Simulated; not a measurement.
C₃H₂Na (charge +1): single-point calculation

C₃H₂Na, charge +1, SMILES [CH2+]C#[C][Na], computed with RKS PBE-D4/def2-TZVPP.

The geometry is a minimum found at another level. The geometry comes from this level: PBE0-D4/def2-TZVP.

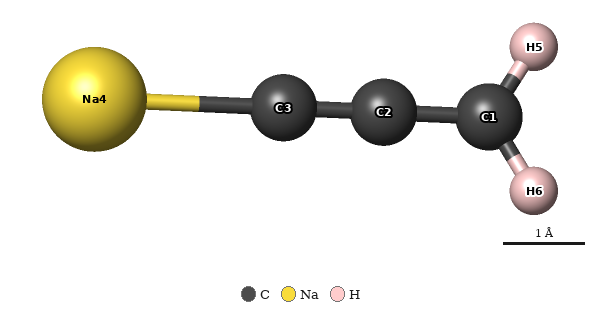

*The structure (ball-and-stick view, seen at a tilt; atoms are numbered from 1 in the order of the input). Sticks mark near contacts.*

Bond lengths as drawn: C–C 1.26 to 1.33 Å, C–H 1.09 Å and C–Na 2.38 Å.

**Results in brief**

```tsv
quantity	value
outcome	converged
total energy	−7544.1956 eV
mean-field energy	−7544.1173 eV
dispersion energy	−0.0784 eV
SCF solution under orbital rotations	stable
hardware	2 threads of Arm Neoverse V1, 23 GiB of memory available, shared host
wall time	1.6 s (CPU time 3.1 s)
peak memory	0.15 GiB
```

**Input file**
```yaml
crystal:
  periodic: [false, false, false]
  atoms:
    - {symbol: C, position_ang: [0.229880, 1.208355, 0.395126]}
    - {symbol: C, position_ang: [-0.006359, -0.032640, -0.010556]}
    - {symbol: C, position_ang: [-0.230425, -1.210633, -0.395752]}
    - {symbol: Na, position_ang: [-0.653432, -3.435494, -1.123479]}
    - {symbol: H, position_ang: [0.794139, 1.405902, 1.304637]}
    - {symbol: H, position_ang: [-0.133792, 2.064511, -0.169987]}
basis:
  gaussian: {orbitals: def2-TZVPP}
total_charge: 1
hamiltonian: {xc: pbe, dispersion: d4}
```

Command:
```bash
dft run in.yaml --threads 2 --pin off --events-out ev --progress --plain --max-ram 4352MiB
```

**Output**
```
Functional definition: PBE
  name "PBE"
  cite "Perdew, Burke & Ernzerhof, Phys. Rev. Lett. 77, 3865 (1996) doi:10.1103/PhysRevLett.77.3865"
  parent pbe
  parameter kappa = 0.804
  parameter beta = 0.06672455060314922
  exchange = pbe_x(kappa = kappa, mu = beta*pi^2/3)
  correlation = pbe_c(beta = beta)
935 factors; their error is unknown
mean field evaluation 1: about -7530.9454 eV, gradient 7.2e1 eV
mean field evaluation 2: about -7509.1439 eV, gradient 1.1e2 eV
mean field evaluation 4: about -7543.2915 eV, gradient 1.9e1 eV
mean field evaluation 8: about -7544.1371 eV, gradient 1.2e-1 eV
mean field evaluation 16: about -7544.1172 eV, gradient 3.7e-4 eV
mean field -7544.11721791 eV, -277.2411941719 hartree, gradient 1.9e-5 eV, S^2 0.000000; 0 other end points of the search recorded, 0 dependent functions left out
reference -7544.11726285 eV, -277.2411958234 hartree; 15, 15 occupied and 138, 138 virtual orbitals, 935 factors
Total energy: -7544.19562610 eV, -277.2440756198 hartree
```
